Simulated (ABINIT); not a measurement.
# Ag3SI (Pm-3m): bands and cutoff in G0W0 with ABINIT

Wanted: a converged G0W0 gap of Ag3SI (Pm-3m), or an estimate of the limit.

Calculated with ABINIT 10.8.3; PBEsol and many-body steps on it, plane waves.

**1. Starting point**

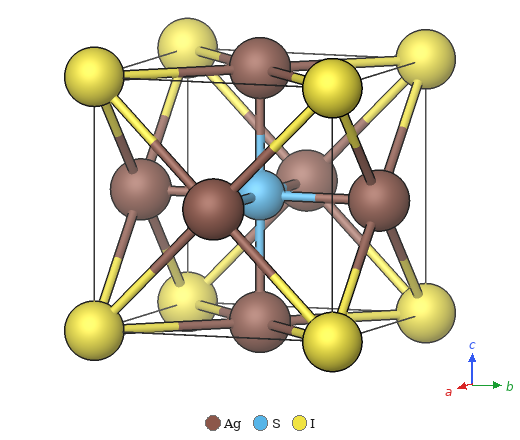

The cell as given, slightly off an axis (silver brown, sulfur blue, iodine yellow). Some periodic images of atoms are drawn too.

The cell and positions come from the Crystallography Open Database and are kept as given unless a step says otherwise. Spin-orbit coupling is left out unless a step names it.

**2. Empty states on the mesh, 2×2×2 mesh, 246 bands**

This step: ABINIT 10.8.3; DFT, PBEsol, plane waves, norm-conserving pseudopotentials.

The sums over transitions need many empty states on a uniform mesh; this step solves for them.

Input file run.abi:

```
acell 3*1.0 Angstrom
rprim 
  4.890000000000 0.000000000000 0.000000000000
  0.000000000000 4.890000000000 0.000000000000
  0.000000000000 0.000000000000 4.890000000000
ntypat 3
znucl 47 16 53
natom 5
typat 1 1 1 2 3
xred 
  0.500000000000 0.500000000000 0.000000000000
  0.000000000000 0.500000000000 0.500000000000
  0.500000000000 0.000000000000 0.500000000000
  0.500000000000 0.500000000000 0.500000000000
  0.000000000000 0.000000000000 0.000000000000
pp_dirpath "pseudos"
pseudos "Ag.upf, S.upf, I.upf"
ecut 37
ngkpt 2 2 2
nshiftk 1
shiftk 0 0 0
kptopt 1
chksymbreak 0
iscf -2
irdden 1
istwfk *1
nband 246
nbdbuf 22
tolwfr 1e-09
nstep 60
prtvol 0
indata_prefix "in"
outdata_prefix "out"
tmpdata_prefix "tmp"
```

The run is started by

```sh
$ OMP_NUM_THREADS=1 mpirun -n 4 abinit run.abi > log
```

Numbers of over 12 decimals in the logs are rounded to 6 here.

Log:

```text
.Version 10.8.3 of ABINIT. v10.8.2 released Aug 2026.

 Symmetries : space group Pm -3 m (#221); Bravais cP (primitive cubic)
[... echo of the input left out ...]
== DATASET  1 ==================================================================
-   mpi_nproc: 4, omp_nthreads: 1 (-1 if OMP is not activated)

--- !DatasetInfo
iteration_state: {dtset: 1, }
dimensions: {natom: 5, nkpt: 4, mband: 246, nsppol: 1, nspinor: 1, nspden: 1, mpw: 8480, }
cutoff_energies: {ecut:  37.0, pawecutdg:  -1.0, }
[...]
2.86678    2.87467    2.87467    2.91904    2.95261    2.95261    2.95261    2.96582
   2.96582    2.96582    2.98734    2.98735    2.98736    2.99350    2.99350    2.99352
   3.02311    3.02317    3.02333    3.05932    3.06008    3.06025
 prteigrs : prtvol=0 or 1, do not print more k-points.

== END DATASET(S) ==============================================================
================================================================================

 -outvars: echo values of variables after computation  --------
            nband         246
             nkpt           4
          spgroup         221
 [... the other variables as echoed above ...]

 Calculation completed.
```

Wall time 3.5 min (4 MPI ranks of Intel Xeon Platinum 8175M at 2.50GHz (Skylake/Cascade Lake), shared host); peak memory 0.58 GiB; 14 min of CPU time.

Numbers from this step:

- gap: 0.6743 eV
- k of the valence top: 0.5, 0.5, 0
- k of the conduction bottom: 0, 0, 0
- least direct gap: 0.9045 eV
- k points computed: 4
- lowest point of the top converged band, above the valence top: 72.2383 eV

On this mesh the gap is 0.674 eV.

The density comes from a self-consistent run that is not shown.

**3. Screening, 2×2×2 mesh, 58 bands, screening to 62.6 eV**

The RPA dielectric matrix is built and inverted for each q.

This step: RPA screening on PBEsol, plane waves, norm-conserving pseudopotentials.

run.abi: that of step 2 with these lines changed.

```diff
@@ -23,10 +23,11 @@
 chksymbreak 0
-iscf -2
-irdden 1
 istwfk *1
-nband 246
-nbdbuf 22
-tolwfr 1e-09
-nstep 60
-prtvol 0
+occopt 1
+irdwfk 1
+optdriver 3
+nband 58
+ecuteps 2.3
+inclvkb 2
+awtr 1
+symchi 1
 indata_prefix "in"
```

Log:

```text
.Version 10.8.3 of ABINIT. v10.8.2 released Aug 2026.

 Symmetries : space group Pm -3 m (#221); Bravais cP (primitive cubic)
[... echo of the input left out ...]
== DATASET  1 ==================================================================
-   mpi_nproc: 4, omp_nthreads: 1 (-1 if OMP is not activated)

--- !DatasetInfo
iteration_state: {dtset: 1, }
dimensions: {natom: 5, nkpt: 4, mband: 58, nsppol: 1, nspinor: 1, nspden: 1, mpw: 8480, }
cutoff_energies: {ecut:  37.0, pawecutdg:  -1.0, }
electrons: {nelect:   7.00000000E+01, charge:   0.00000000E+00, occopt:   1.00000000E+00, tsmear:   1.00000000E-02, }

 SCREENING: Calculation of the susceptibility and dielectric matrices

 Based on a program developped by R.W. Godby, V. Olevano, G. Onida, and L. Reining.
 Incorporated in ABINIT by V. Olevano, G.-M. Rignanese, and M. Torrent.
.Using double precision arithmetic ; gwpc =  8

[... cell and pseudopotentials left out ...]
--------------------------------------------------------------------------------

 ==== K-mesh for the wavefunctions ====
 Number of points in the irreducible wedge :     4
[... list of points left out ...]
 Together with 48 symmetry operations and time-reversal symmetry
 yields     8 points in the full Brillouin Zone.

 ==== Q-mesh for the screening function ====
 Number of points in the irreducible wedge :     4
[... list of points left out ...]
 Together with 48 symmetry operations and time-reversal symmetry
 yields     8 points in the full Brillouin Zone.

 setmesh: FFT mesh size selected  =    32x   32x   32
          total number of points  =        32768

 vcoul_init : cutoff-mode = AUXILIARY_FUNCTION
 q-points for optical limit:   1
     1)      0.000010    0.000020    0.000030

- screening: taking advantage of time-reversal symmetry
- Maximum band index for partially occupied states nbvw = 35
- Remaining bands to be divided among processors   nbcw = 23
- Number of bands treated by each node ~5

 Number of electrons calculated from density =   70.0000; Expected =   70.0000
 average of density, n =  0.088710
 r_s =    1.3910
 omega_plasma =   28.7305 [eV]

 calculating chi0 at frequencies [eV] :
  1    0.000000E+00    0.000000E+00
  2    0.000000E+00    2.873049E+01

--------------------------------------------------------------------------------
  q-point number  1        q = ( 0.000000, 0.000000, 0.000000) [r.l.u.]
--------------------------------------------------------------------------------
[... chi0 elements left out ...]
 For q-point:  0.000010 0.000020 0.000030
  dielectric constant =  22.4057
  dielectric constant without local fields =  23.8439

  Average fulfillment of the sum rule on Im[epsilon] for q-point    1 :     16.82  [%]
[... wings left out ...]
  q-point number  2        q = ( 0.500000, 0.000000, 0.000000) [r.l.u.]
--------------------------------------------------------------------------------
[... chi0 elements left out ...]
  Average fulfillment of the sum rule on Im[epsilon] for q-point    2 :     23.94  [%]

 [... 2 further q-points ...]
```

The job ended after 22 s (4 MPI ranks; peak memory 0.93 GiB; 86 s of CPU time).

This step gave:

- ε∞ with local fields, on this mesh, along the program's q direction: 22.41
- the same without local fields: 23.84
- plasma frequency: 28.73 eV
- plane waves in the screening matrix: 123

Local fields lower ε∞ by 6 %. On a Γ-centred mesh this coarse the value itself is usually too large, while a short band sum pulls it down.

**4. 58 bands, 62.6 eV**

The self-energy is evaluated for the states that the input lists, and the levels follow from it, in one-shot runs by the linearised quasiparticle equation.

This step: G0W0 on PBEsol, plane waves, norm-conserving pseudopotentials.

run.abi: that of step 3 with these lines changed.

```diff
@@ -26,8 +26,17 @@
 irdwfk 1
-optdriver 3
+optdriver 4
 nband 58
+gwcalctyp 0
+ecutsigx 37
+symsigma 1
+nkptgw 2
+kptgw 
+  0.5000000000 0.5000000000 0.0000000000
+  0.0000000000 0.0000000000 0.0000000000
+bdgw 
+  34 37
+  33 38
 ecuteps 2.3
-inclvkb 2
-awtr 1
-symchi 1
+irdscr 1
+ppmodel 1
 indata_prefix "in"
```

Log:

```text
.Version 10.8.3 of ABINIT. v10.8.2 released Aug 2026.

 Symmetries : space group Pm -3 m (#221); Bravais cP (primitive cubic)
[... echo of the input left out ...]
== DATASET  1 ==================================================================
-   mpi_nproc: 4, omp_nthreads: 1 (-1 if OMP is not activated)

--- !DatasetInfo
iteration_state: {dtset: 1, }
dimensions: {natom: 5, nkpt: 4, mband: 58, nsppol: 1, nspinor: 1, nspden: 1, mpw: 8480, }
cutoff_energies: {ecut:  37.0, pawecutdg:  -1.0, }
electrons: {nelect:   7.00000000E+01, charge:   0.00000000E+00, occopt:   1.00000000E+00, tsmear:   1.00000000E-02, }

 SIGMA: Calculation of the GW corrections

 Based on a program developped by R.W. Godby, V. Olevano, G. Onida, and L. Reining.
 Incorporated in ABINIT by V. Olevano, G.-M. Rignanese, and M. Torrent.
.Using double precision arithmetic ; gwpc =  8

[... cell and pseudopotentials left out ...]
--------------------------------------------------------------------------------

 ==== K-mesh for the wavefunctions ====
 Number of points in the irreducible wedge :     4
[... list of points left out ...]
 Together with 48 symmetry operations and time-reversal symmetry
 yields     8 points in the full Brillouin Zone.

 ==== Q-mesh for screening function ====
 Number of points in the irreducible wedge :     4
[... list of points left out ...]
 Together with 48 symmetry operations and time-reversal symmetry
 yields     8 points in the full Brillouin Zone.

 vcoul_init : cutoff-mode = AUXILIARY_FUNCTION
 q-points for optical limit:   1
     1)      0.000010    0.000020    0.000030
 setmesh: FFT mesh size selected  =    54x   54x   54
          total number of points  =       157464

 Number of electrons calculated from density =   70.0000; Expected =   70.0000
 average of density, n =  0.088710
 r_s =    1.3910
 omega_plasma =   28.7305 [eV]

 === KS Band Gaps ===
  >>>> For spin  1
   Minimum direct gap =   0.9045 [eV], located at k-point      :   0.5000  0.5000  0.0000
   Fundamental gap    =   0.6742 [eV], Top of valence bands at :   0.5000  0.5000  0.0000
                                       Bottom of conduction at :   0.0000  0.0000  0.0000
 SIGMA fundamental parameters:
 PLASMON POLE MODEL  1
 number of plane-waves for SigmaX                 8409
 number of plane-waves for SigmaC and W            123
 number of plane-waves for wavefunctions          8409
 number of bands                                    58
 number of independent spin polarizations            1
 number of spinorial components                      1
 number of k-points in IBZ                           4
 number of q-points in IBZ                           4
 number of symmetry operations                      48
 number of k-points in BZ                            8
 number of q-points in BZ                            8
 number of frequencies for dSigma/dE                 9
 frequency step for dSigma/dE [eV]                0.25
 number of omega for Sigma on real axis              0
 max omega for Sigma on real axis  [eV]           0.00
 zcut for avoiding poles [eV]                     0.10

 EPSILON^-1 parameters (SCR file):
 dimension of the eps^-1 matrix on file            123
 dimension of the eps^-1 matrix used               123
 number of plane-waves for wavefunctions          8409
 number of bands                                    58
 number of q-points in IBZ                           4
 number of frequencies                               2
 number of real frequencies                          1
 number of imag frequencies                          1

 matrix elements of self-energy operator (all in [eV])

 Perturbative Calculation

--- !SelfEnergy_ee
iteration_state: {dtset: 1, }
kpoint     : [   0.500,    0.500,    0.000, ]
spin       : 1
KS_gap     :    0.904
QP_gap     :    1.923
Delta_QP_KS:    1.018
data: !SigmaeeData |
     Band     E0 <VxcDFT>   SigX SigC(E0)      Z dSigC/dE  Sig(E)    E-E0       E
       34   5.745 -17.398 -20.387   3.422   0.783  -0.277 -17.059   0.339   6.084
       35   5.745 -17.398 -20.387   3.422   0.783  -0.277 -17.059   0.339   6.084
       36   6.650 -11.398  -6.791  -2.923   0.806  -0.241 -10.041   1.358   8.007
       37   7.605  -9.347  -5.307  -2.821   0.815  -0.227  -8.353   0.994   8.599

--- !SelfEnergy_ee
iteration_state: {dtset: 1, }
kpoint     : [   0.000,    0.000,    0.000, ]
spin       : 1
KS_gap     :    2.364
QP_gap     :    3.174
Delta_QP_KS:    0.811
data: !SigmaeeData |
     Band     E0 <VxcDFT>   SigX SigC(E0)      Z dSigC/dE  Sig(E)    E-E0       E
       33   4.056 -11.567 -14.342   3.206   0.783  -0.278 -11.230   0.337   4.393
       34   4.056 -11.567 -14.342   3.206   0.783  -0.278 -11.230   0.337   4.393
       35   4.056 -11.567 -14.342   3.206   0.783  -0.278 -11.230   0.337   4.393
       36   6.419 -15.054 -11.264  -2.347   0.795  -0.257 -13.906   1.148   7.567
       37   7.703 -12.962  -8.540  -2.762   0.804  -0.244 -11.627   1.335   9.038
       38   7.703 -12.962  -8.540  -2.762   0.804  -0.244 -11.627   1.335   9.038

== END DATASET(S) ==============================================================
================================================================================

 -outvars: echo values of variables after computation  --------
           etotal      0.0000000000E+00
            nband          58
             nkpt           4
          spgroup         221
 [... the other variables as echoed above ...]

 Calculation completed.
```

It took 12 s on 4 MPI ranks; peak memory 1.1 GiB.

This step gave:

- G0W0 gap on the points computed: 1.483 eV
- starting gap on the mesh: 0.6743 eV
- k of the valence top: 0.5, 0.5, 0
- k of the conduction bottom: 0, 0, 0
- Z at the valence top: 0.783
- Z at the conduction bottom: 0.795
- least direct G0W0 gap on the computed points: 1.923 eV

The gap on the mesh goes from 0.67 eV to 1.48 eV, a correction of +0.81 eV.

**5. Screening, 2×2×2 mesh, 112 bands, screening to 114.3 eV**

This step: RPA screening on PBEsol, plane waves, norm-conserving pseudopotentials.

run.abi: that of step 4 with these lines changed.

```diff
@@ -26,17 +26,8 @@
 irdwfk 1
-optdriver 4
-nband 58
-gwcalctyp 0
-ecutsigx 37
-symsigma 1
-nkptgw 2
-kptgw 
-  0.5000000000 0.5000000000 0.0000000000
-  0.0000000000 0.0000000000 0.0000000000
-bdgw 
-  34 37
-  33 38
-ecuteps 2.3
-irdscr 1
-ppmodel 1
+optdriver 3
+nband 112
+ecuteps 4.2
+inclvkb 2
+awtr 1
+symchi 1
 indata_prefix "in"
```

Log:

```text
.Version 10.8.3 of ABINIT. v10.8.2 released Aug 2026.

 Symmetries : space group Pm -3 m (#221); Bravais cP (primitive cubic)
[... echo of the input left out ...]
== DATASET  1 ==================================================================
-   mpi_nproc: 4, omp_nthreads: 1 (-1 if OMP is not activated)

--- !DatasetInfo
iteration_state: {dtset: 1, }
dimensions: {natom: 5, nkpt: 4, mband: 112, nsppol: 1, nspinor: 1, nspden: 1, mpw: 8480, }
cutoff_energies: {ecut:  37.0, pawecutdg:  -1.0, }
electrons: {nelect:   7.00000000E+01, charge:   0.00000000E+00, occopt:   1.00000000E+00, tsmear:   1.00000000E-02, }

 SCREENING: Calculation of the susceptibility and dielectric matrices

 Based on a program developped by R.W. Godby, V. Olevano, G. Onida, and L. Reining.
 Incorporated in ABINIT by V. Olevano, G.-M. Rignanese, and M. Torrent.
.Using double precision arithmetic ; gwpc =  8

[... cell and pseudopotentials left out ...]
--------------------------------------------------------------------------------

 ==== K-mesh for the wavefunctions ====
 Number of points in the irreducible wedge :     4
[... list of points left out ...]
 Together with 48 symmetry operations and time-reversal symmetry
 yields     8 points in the full Brillouin Zone.

 ==== Q-mesh for the screening function ====
 Number of points in the irreducible wedge :     4
[... list of points left out ...]
 Together with 48 symmetry operations and time-reversal symmetry
 yields     8 points in the full Brillouin Zone.

 setmesh: FFT mesh size selected  =    36x   36x   36
          total number of points  =        46656

 vcoul_init : cutoff-mode = AUXILIARY_FUNCTION
 q-points for optical limit:   1
     1)      0.000010    0.000020    0.000030

- screening: taking advantage of time-reversal symmetry
- Maximum band index for partially occupied states nbvw = 35
- Remaining bands to be divided among processors   nbcw = 77
- Number of bands treated by each node ~19

 Number of electrons calculated from density =   70.0000; Expected =   70.0000
 average of density, n =  0.088710
 r_s =    1.3910
 omega_plasma =   28.7305 [eV]

 calculating chi0 at frequencies [eV] :
  1    0.000000E+00    0.000000E+00
  2    0.000000E+00    2.873049E+01

--------------------------------------------------------------------------------
  q-point number  1        q = ( 0.000000, 0.000000, 0.000000) [r.l.u.]
--------------------------------------------------------------------------------
[... chi0 elements left out ...]
 For q-point:  0.000010 0.000020 0.000030
  dielectric constant =  22.4745
  dielectric constant without local fields =  24.0679

  Average fulfillment of the sum rule on Im[epsilon] for q-point    1 :     38.99  [%]
[... wings left out ...]
  q-point number  2        q = ( 0.500000, 0.000000, 0.000000) [r.l.u.]
--------------------------------------------------------------------------------
[... chi0 elements left out ...]
  Average fulfillment of the sum rule on Im[epsilon] for q-point    2 :     46.02  [%]

 [... 2 further q-points ...]
```

The job ended after 60 s (4 MPI ranks; peak memory 1.2 GiB; 4 min of CPU time).

Numbers from this step:

```yaml
eps_infinity_with_local_fields_on_this_mesh_along_the_program_s_q_direction: 22.47
the_same_without_local_fields: 24.07
plasma_frequency: 28.73 eV
plane_waves_in_the_screening_matrix: 341
```

[end of part 1 of 2]

[Paths, hosts, dates, memory and timing lines, banners, echoed tables and standing remarks are left out of the program output.]

[Logs are printed without paths, hosts, clocks, repeated set-up lines and the standing remarks that a program may print on its own settings, such as how far it seeks lower states.]

[Runs of the session that timed out or met a known fault of the program may be left out.]

[Hosts, paths, dates, database ids (printed as entryN), source tags and the programs' standing remarks are cut or masked in the printed files.]

[G0W0 gaps are taken among the corrected bands and points alone; a level outside them can change the order at an edge.]

[Where the unnamed code stands beside ABINIT at settings called matched, ABINIT's density can come from a denser mesh and the files from another edition; pairs whose starting gaps differed by over 0.03 eV were left out, so agreement reads better than it is.]
